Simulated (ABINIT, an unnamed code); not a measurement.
# CsCaH3 (Pm-3m): the gap against temperature, part 2 of 5

Wanted: the electron-phonon correction to the gap of CsCaH3 (Pm-3m).

ABINIT 10.8.3; DFT LDA, scalar-relativistic, plane waves, PseudoDojo norm-conserving pseudopotentials.

So far, gap on the k-mesh (eV): step 4 (the gap at rest) 2.67. The relaxed cell has a = 4.467 Å (conventional setting).

### 6. Phonons on a q mesh

Linear response treats each wavevector of the 2×2×2 mesh in the unit cell; the first-order potentials are kept for the electron-phonon matrix elements.

Input file dfpt_q.abi:

```
ndtset 3

# wavevectors
qpt1 0.5 0.0 0.0
qpt2 0.5 0.5 0.0
qpt3 0.5 0.5 0.5

# displacements
getwfk_filepath "gso_WFK"
getwfq_filepath "gso_WFK"
kptopt 3
nqpt 1
rfphon 1
rfatpol 1 5
rfdir 1 1 1
tolvrs 1.0d-10
prtwf 0
prtpot 1

# basis, mesh and filling
ecut 31.0
ngkpt 4 4 4
nshiftk 1
shiftk 0.0 0.0 0.0
istwfk *1
occopt 1
nband 11
nstep 100
diemac 9.0
prtebands 0
prtgsr 0
useylm 1

# cell and atoms
acell 3*1.0 Angstrom
rprim 
    4.46739704 0.0 0.0
    0.0 4.46739704 0.0
    0.0 0.0 4.46739704
ntypat 3
znucl 55 20 1
natom 5
typat 1 2 3 3 3
xred 
    0.0 0.0 0.0
    0.5 0.5 0.5
    0.5 0.0 0.5
    0.0 0.5 0.5
    0.5 0.5 0.0
pp_dirpath "./pseudo"
pseudos "Cs.upf, Ca.upf, H.upf"
```

On the command line:

```
OMP_NUM_THREADS=1 mpirun -n 4 abinit dfpt_q.abi > dfpt_q.log
```

Numbers of over 12 decimals in the logs are rounded to 6 here.

dfpt_q.abo, the main output file:

```text
[banners, grids, parts of the stress and lines that vanish by symmetry left out]
- input  file    -> dfpt_q.abi
- output file    -> dfpt_q.abo
- root for input  files -> dfpt_qi
[...]
DATASET    1 : space group Pm -3 m (#221); Bravais cP (primitive cubic)
[...]
nfft =       91125          nkpt =          64
[...]
DATASET    2 : space group Pm -3 m (#221); Bravais cP (primitive cubic)
[...]
nfft =       91125          nkpt =          64
[...]
DATASET    3 : space group Pm -3 m (#221); Bravais cP (primitive cubic)
[...]
nfft =       91125          nkpt =          64
[...]
== DATASET  1 ==================================================================
[...]
cutoff_energies: {ecut:  31.0, pawecutdg:  -1.0, }
[...]
Perturbation : displacement of atom   1   along direction   1
[...]
-ETOT  1   2.312071     -8.204E+02 1.467E+00 4.436E+01
 ETOT  2   2.088534     -2.235E-01 3.740E-03 5.262E+00
 ETOT  3   2.085013     -3.521E-03 8.699E-05 3.231E+00
 ETOT  4   2.084808     -2.055E-04 2.477E-06 4.240E-01
 ETOT  5   2.084788     -1.915E-05 8.468E-08 3.426E-02
[...]
At SCF step   11       vres2   =  5.92E-11 < tolvrs=  1.00E-10 =>converged.
[...]
Perturbation : displacement of atom   1   along direction   2
[...]
-ETOT  1   1.537923     -6.817E+02 1.528E+00 8.325E+00
[...]
At SCF step   10       vres2   =  8.17E-13 < tolvrs=  1.00E-10 =>converged.
[...]
Perturbation : displacement of atom   2   along direction   1
[...]
-ETOT  1   9.636826     -3.382E+03 1.401E+01 1.138E+04
[...]
At SCF step   11       vres2   =  6.02E-11 < tolvrs=  1.00E-10 =>converged.
[...]
Perturbation : displacement of atom   2   along direction   2
[...]
-ETOT  1   7.757804     -3.211E+03 1.388E+01 3.554E+02
[...]
At SCF step   11       vres2   =  6.41E-12 < tolvrs=  1.00E-10 =>converged.
[...]
Perturbation : displacement of atom   3   along direction   1
[...]
-ETOT  1   2.586057     -7.104E+01 1.551E-01 2.335E+04
[...]
Perturbation : displacement of atom   3   along direction   2
[...]
-ETOT  1   4.159590     -7.215E+01 4.076E-01 2.496E+03
[...]
Perturbation : displacement of atom   3   along direction   3
[...]
-ETOT  1   1.237897     -7.067E+01 1.941E-01 1.766E+03
[...]
Perturbation : displacement of atom   4   along direction   1
[...]
-ETOT  1   6.308104     -7.173E+01 2.147E-01 2.873E+04
[...]
Perturbation : displacement of atom   4   along direction   2
[...]
-ETOT  1   1.146779     -7.076E+01 1.655E-01 1.611E+03
[...]
Phonon wavevector (reduced coordinates) :  0.50000  0.00000  0.00000
 Phonon energies in Hartree :
[...]
Phonon frequencies in cm-1    :
-  5.952684E+01  5.952684E+01  7.498483E+01  1.122097E+02  1.122097E+02
-  1.902848E+02  4.886311E+02  4.886311E+02  4.987409E+02  4.987409E+02
-  5.043390E+02  7.123842E+02  1.109089E+03  1.109089E+03  1.231981E+03
[...]
== DATASET  2 ==================================================================
[...]
cutoff_energies: {ecut:  31.0, pawecutdg:  -1.0, }
[...]
Perturbation : displacement of atom   1   along direction   1
[...]
-ETOT  1   2.099193     -7.533E+02 1.469E+00 6.139E+02
[...]
Perturbation : displacement of atom   1   along direction   3
[...]
-ETOT  1   1.419772     -6.769E+02 1.445E+00 8.016E+00
[...]
Perturbation : displacement of atom   2   along direction   1
[...]
-ETOT  1   8.152125     -3.300E+03 1.400E+01 2.932E+02
[...]
Perturbation : displacement of atom   2   along direction   3
[...]
-ETOT  1   7.711822     -3.205E+03 1.389E+01 2.628E+02
[...]
Perturbation : displacement of atom   3   along direction   1
[...]
-ETOT  1   1.913462     -7.088E+01 8.746E-02 7.905E+03
[...]
Perturbation : displacement of atom   3   along direction   2
[...]
-ETOT  1   5.629726     -7.157E+01 2.065E-01 1.194E+04
[...]
Perturbation : displacement of atom   3   along direction   3
[...]
-ETOT  1   1.254900     -7.059E+01 7.279E-02 1.523E+03
[...]
Perturbation : displacement of atom   5   along direction   1
[...]
-ETOT  1   1.561316     -7.123E+01 3.241E-01 6.355E+03
[...]
Perturbation : displacement of atom   5   along direction   3
[...]
-ETOT  1   4.142233     -7.211E+01 3.499E-01 2.226E+03
[...]
Phonon wavevector (reduced coordinates) :  0.50000  0.50000  0.00000
 Phonon energies in Hartree :
[...]
Phonon frequencies in cm-1    :
-  5.837307E+01  6.322822E+01  6.322822E+01  1.221293E+02  1.972969E+02
-  1.972969E+02  4.143781E+02  4.868872E+02  4.868872E+02  5.309539E+02
-  5.309539E+02  7.055743E+02  1.107688E+03  1.136164E+03  1.277385E+03
[...]
== DATASET  3 ==================================================================
[...]
cutoff_energies: {ecut:  31.0, pawecutdg:  -1.0, }
[...]
Perturbation : displacement of atom   1   along direction   1
[...]
-ETOT  1   1.964825     -7.278E+02 1.452E+00 4.644E+02
[...]
Perturbation : displacement of atom   2   along direction   1
[...]
-ETOT  1   8.336878     -3.268E+03 1.399E+01 1.959E+02
[...]
Perturbation : displacement of atom   3   along direction   1
[...]
-ETOT  1   1.403791     -7.107E+01 1.575E-01 3.673E+03
[...]
At SCF step   11       vres2   =  2.22E-12 < tolvrs=  1.00E-10 =>converged.
[...]
Perturbation : displacement of atom   3   along direction   2
[...]
-ETOT  1   5.353692     -7.153E+01 1.857E-01 7.913E+03
[...]
ETOT 10   3.872430     -2.657E-12 9.711E-14 1.515E-10
 ETOT 11   3.872430      3.695E-13 4.826E-15 3.306E-11
 At SCF step   11       vres2   =  3.31E-11 < tolvrs=  1.00E-10 =>converged.
[...]
Phonon wavevector (reduced coordinates) :  0.50000  0.50000  0.50000
 Phonon energies in Hartree :
[...]
Phonon frequencies in cm-1    :
-  6.868636E+01  6.868636E+01  6.868636E+01  2.077230E+02  2.077230E+02
-  2.077230E+02  3.739884E+02  3.739884E+02  3.739884E+02  5.949494E+02
-  5.949494E+02  5.949494E+02  1.137205E+03  1.137205E+03  1.298813E+03
[...]
strten2     0.0000000000E+00  0.0000000000E+00  0.0000000000E+00
           strten3     0.0000000000E+00  0.0000000000E+00  0.0000000000E+00
================================================================================
```

Read from the output:

```yaml
lowest_mode_on_the_q_mesh_acoustic_ones_at_the_zone_centre_apart: 58.37 cm⁻¹
```

Frequencies (cm⁻¹) before the sum rule at the irreducible wavevectors but Γ, which is solved apart; negative means imaginary. Frequencies by wavevector:

```csv
q (fractions),star,mode 1,mode 2,mode 3,mode 4,mode 13,mode 14,mode 15
0.5 0 0,3,59.53,59.53,74.98,112.2,1109,1109,1232
0.5 0.5 0,3,58.37,63.23,63.23,122.1,1108,1136,1277
0.5 0.5 0.5,1,68.69,68.69,68.69,207.7,1137,1137,1299
```

### 7. Dispersion

anaddb transforms the dynamical matrices to force constants, with the dipole-dipole part treated apart, and back along the path; points of the mesh come back as solved, but for the sum rule and, in polar crystals, the LO-TO term at Γ; the rest is interpolation.

Input file anaddb.abi:

```
ddb_filepath "all_DDB"
output_file "anaddb.abo"
outdata_prefix "anaddb"
ifcflag 1
ngqpt 2 2 2
nqshft 1
q1shft 0.0 0.0 0.0
asr 1
chneut 1
dipdip 1
dipquad 0
quadquad 0
enunit 0
eivec 0
nph1l 62
qph1l 
    0.0 5.0d-06 0.0 1.0
    0.0 0.05 0.0 1.0
    0.0 0.1 0.0 1.0
    0.0 0.15 0.0 1.0
    0.0 0.2 0.0 1.0
    0.0 0.25 0.0 1.0
    0.0 0.3 0.0 1.0
    0.0 0.35 0.0 1.0
    0.0 0.4 0.0 1.0
    0.0 0.45 0.0 1.0
    0.0 0.5 0.0 1.0
    0.05 0.5 0.0 1.0
    0.1 0.5 0.0 1.0
    0.15 0.5 0.0 1.0
    0.2 0.5 0.0 1.0
    0.25 0.5 0.0 1.0
    0.3 0.5 0.0 1.0
    0.35 0.5 0.0 1.0
    0.4 0.5 0.0 1.0
    0.45 0.5 0.0 1.0
    0.5 0.5 0.0 1.0
    0.45 0.45 0.0 1.0
    0.4 0.4 0.0 1.0
    0.35 0.35 0.0 1.0
    0.3 0.3 0.0 1.0
    0.25 0.25 0.0 1.0
    0.2 0.2 0.0 1.0
    0.15 0.15 0.0 1.0
    0.1 0.1 0.0 1.0
    0.05 0.05 0.0 1.0
    5.0d-06 5.0d-06 5.0d-06 1.0
    0.05 0.05 0.05 1.0
    0.1 0.1 0.1 1.0
    0.15 0.15 0.15 1.0
    0.2 0.2 0.2 1.0
    0.25 0.25 0.25 1.0
    0.3 0.3 0.3 1.0
    0.35 0.35 0.35 1.0
    0.4 0.4 0.4 1.0
    0.45 0.45 0.45 1.0
    0.5 0.5 0.5 1.0
    0.45 0.5 0.45 1.0
    0.4 0.5 0.4 1.0
    0.35 0.5 0.35 1.0
    0.3 0.5 0.3 1.0
    0.25 0.5 0.25 1.0
    0.2 0.5 0.2 1.0
    0.15 0.5 0.15 1.0
    0.1 0.5 0.1 1.0
    0.05 0.5 0.05 1.0
    0.0 0.5 0.0 1.0
    0.5 0.5 0.5 1.0
    0.5 0.5 0.45 1.0
    0.5 0.5 0.4 1.0
    0.5 0.5 0.35 1.0
    0.5 0.5 0.3 1.0
    0.5 0.5 0.25 1.0
    0.5 0.5 0.2 1.0
    0.5 0.5 0.15 1.0
    0.5 0.5 0.1 1.0
    0.5 0.5 0.05 1.0
    0.5 0.5 0.0 1.0
```

Input file mrgddb.in:

```
all_DDB
merged
4
dfpt_gammao_DS2_DDB
dfpt_qo_DS1_DDB
dfpt_qo_DS2_DDB
dfpt_qo_DS3_DDB
```

On the command line:

```
mrgddb < mrgddb.in > mrgddb.log
OMP_NUM_THREADS=1 anaddb anaddb.abi > anaddb.log
```

anaddb.abo, the main output file:

```text
[banners, grids, parts of the stress and lines that vanish by symmetry left out]
-outvars_anaddb: echo values of input variables ----------------------

 Flags :
[...]
Dielectric Tensor and Effective Charges
[...]
Effective charge tensors after
[...]
Phonon wavevector (reduced coordinates) :  0.00000  0.00001  0.00000
 Phonon energies in Hartree :
[...]
Phonon frequencies in cm-1    :
-  0.000000E+00  0.000000E+00  0.000000E+00  1.172826E+02  1.172826E+02
-  1.179396E+02  4.322655E+02  4.322655E+02  4.322655E+02  4.606817E+02
-  4.606817E+02  6.803905E+02  1.109730E+03  1.109730E+03  1.195085E+03
[...]
Phonon wavevector (reduced coordinates) :  0.00000  0.05000  0.00000
 Phonon energies in Hartree :
[...]
Phonon frequencies in cm-1    :
-  9.347595E+00  9.347595E+00  1.619838E+01  1.172062E+02  1.172062E+02
-  1.200072E+02  4.337135E+02  4.337135E+02  4.341772E+02  4.616538E+02
-  4.616538E+02  6.812056E+02  1.109713E+03  1.109713E+03  1.195965E+03
[...]
Phonon wavevector (reduced coordinates) :  0.00000  0.10000  0.00000
 Phonon energies in Hartree :
[...]
Phonon frequencies in cm-1    :
-  1.843447E+01  1.843447E+01  3.087521E+01  1.169732E+02  1.169732E+02
-  1.260084E+02  4.378916E+02  4.378916E+02  4.396766E+02  4.644651E+02
-  4.644651E+02  6.835625E+02  1.109666E+03  1.109666E+03  1.198526E+03
[...]
Phonon wavevector (reduced coordinates) :  0.00000  0.15000  0.00000
 Phonon energies in Hartree :
[...]
Phonon frequencies in cm-1    :
-  2.702299E+01  2.702299E+01  4.308611E+01  1.165758E+02  1.165758E+02
-  1.352282E+02  4.443299E+02  4.443299E+02  4.481036E+02  4.688150E+02
-  4.688150E+02  6.872076E+02  1.109593E+03  1.109593E+03  1.202535E+03
[...]
Phonon wavevector (reduced coordinates) :  0.00000  0.20000  0.00000
 Phonon energies in Hartree :
[...]
Phonon frequencies in cm-1    :
-  3.491255E+01  3.491255E+01  5.269083E+01  1.160124E+02  1.160124E+02
-  1.463975E+02  4.523299E+02  4.523299E+02  4.584947E+02  4.742441E+02
[...]
Phonon wavevector (reduced coordinates) :  0.00000  0.25000  0.00000
 Phonon energies in Hartree :
[...]
Phonon frequencies in cm-1    :
[...]
Phonon wavevector (reduced coordinates) :  0.00000  0.30000  0.00000
 Phonon energies in Hartree :
[...]
Phonon frequencies in cm-1    :
[...]
Phonon wavevector (reduced coordinates) :  0.00000  0.35000  0.00000
 Phonon energies in Hartree :
[...]
Phonon frequencies in cm-1    :
[...]
Phonon wavevector (reduced coordinates) :  0.00000  0.40000  0.00000
 Phonon energies in Hartree :
[...]
Phonon frequencies in cm-1    :
[...]
Phonon wavevector (reduced coordinates) :  0.00000  0.45000  0.00000
 Phonon energies in Hartree :
[...]
Phonon frequencies in cm-1    :
[...]
Phonon wavevector (reduced coordinates) :  0.00000  0.50000  0.00000
 Phonon energies in Hartree :
[...]
Phonon frequencies in cm-1    :
[...]
Phonon wavevector (reduced coordinates) :  0.05000  0.50000  0.00000
 Phonon energies in Hartree :
[...]
Phonon frequencies in cm-1    :
[...]
Phonon wavevector (reduced coordinates) :  0.10000  0.50000  0.00000
 Phonon energies in Hartree :
[...]
Phonon frequencies in cm-1    :
[...]
Phonon wavevector (reduced coordinates) :  0.15000  0.50000  0.00000
 Phonon energies in Hartree :
[...]
Phonon frequencies in cm-1    :
[...]
Phonon frequencies in cm-1    :
[...]
Phonon wavevector (reduced coordinates) :  0.25000  0.25000  0.25000
 Phonon energies in Hartree :
[...]
Phonon frequencies in cm-1    :
[...]
-  1.648037E+02  4.350557E+02  4.416121E+02  4.416121E+02  5.553743E+02
-  5.553743E+02  6.774786E+02  1.122960E+03  1.122960E+03  1.243524E+03
  Phonon wavevector (reduced coordinates) :  0.30000  0.30000  0.30000
 Phonon energies in Hartree :
[...]
Phonon frequencies in cm-1    :
-  6.308841E+01  6.308841E+01  6.418088E+01  1.784237E+02  1.784237E+02
-  1.792719E+02  4.230734E+02  4.271814E+02  4.271814E+02  5.737472E+02
-  5.737472E+02  6.603105E+02  1.127657E+03  1.127657E+03  1.260891E+03
  Phonon wavevector (reduced coordinates) :  0.35000  0.35000  0.35000
 Phonon energies in Hartree :
[...]
Phonon frequencies in cm-1    :
-  6.474990E+01  6.570461E+01  6.570461E+01  1.903615E+02  1.903615E+02
[...]
Phonon wavevector (reduced coordinates) :  0.40000  0.40000  0.40000
 Phonon energies in Hartree :
[...]
Phonon frequencies in cm-1    :
[...]
Phonon wavevector (reduced coordinates) :  0.45000  0.45000  0.45000
 Phonon energies in Hartree :
[...]
Phonon frequencies in cm-1    :
[...]
Phonon wavevector (reduced coordinates) :  0.50000  0.50000  0.50000
 Phonon energies in Hartree :
[...]
Phonon wavevector (reduced coordinates) :  0.50000  0.50000  0.05000
 Phonon energies in Hartree :
[...]
Phonon frequencies in cm-1    :
[...]
Phonon wavevector (reduced coordinates) :  0.50000  0.50000  0.00000
 Phonon energies in Hartree :
[...]
Phonon frequencies in cm-1    :
[...]
-  1.973008E+02  4.143779E+02  4.868871E+02  4.868871E+02  5.309537E+02
-  5.309537E+02  7.055742E+02  1.107688E+03  1.136164E+03  1.277385E+03
-
```

Read from the output:

* lowest frequency on the path: 0 cm⁻¹

Anaddb, dipole-dipole term. Phonon branches along the path, in cm⁻¹:

| point | branch 1 | branch 2 | branch 3 | branch 4 | branch 12 | branch 13 | branch 14 | branch 15 |
| --- | --- | --- | --- | --- | --- | --- | --- | --- |
| Γ | 0 | 0 | 0 | 117 | 680 | 1110 | 1110 | 1195 |
| X | 60 | 60 | 75 | 112 | 712 | 1109 | 1109 | 1232 |
| M | 58 | 63 | 63 | 122 | 706 | 1108 | 1136 | 1277 |
| Γ | 0 | 0 | 0 | 117 | 680 | 1110 | 1110 | 1195 |
| R | 69 | 69 | 69 | 208 | 595 | 1137 | 1137 | 1299 |
| X | 60 | 60 | 75 | 112 | 712 | 1109 | 1109 | 1232 |
| jump to R | 69 | 69 | 69 | 208 | 595 | 1137 | 1137 | 1299 |
| M | 58 | 63 | 63 | 122 | 706 | 1108 | 1136 | 1277 |

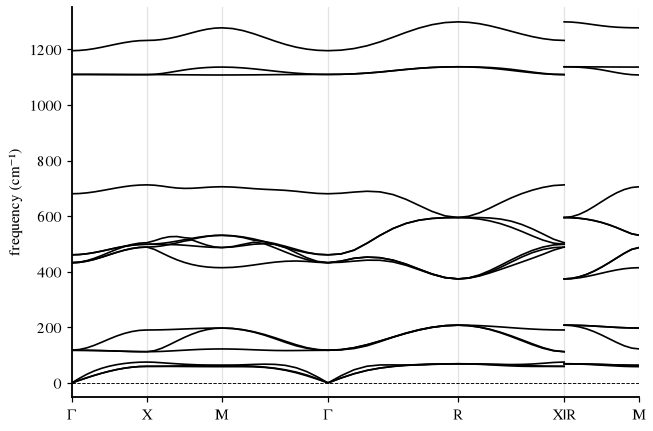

Phonon branches along the path.

All branches are real along the path.

(Part 2 of 5 ends here.)

[Host names and launcher messages were left out of these logs when they were recorded.]

[Logs are printed without paths, hosts, clocks, repeated set-up lines and the standing remarks that a program may print on its own settings, such as how far it seeks lower states.]

[Hosts, paths, dates, database ids (printed as entryN), source tags and the programs' standing remarks are cut or masked in the printed files.]
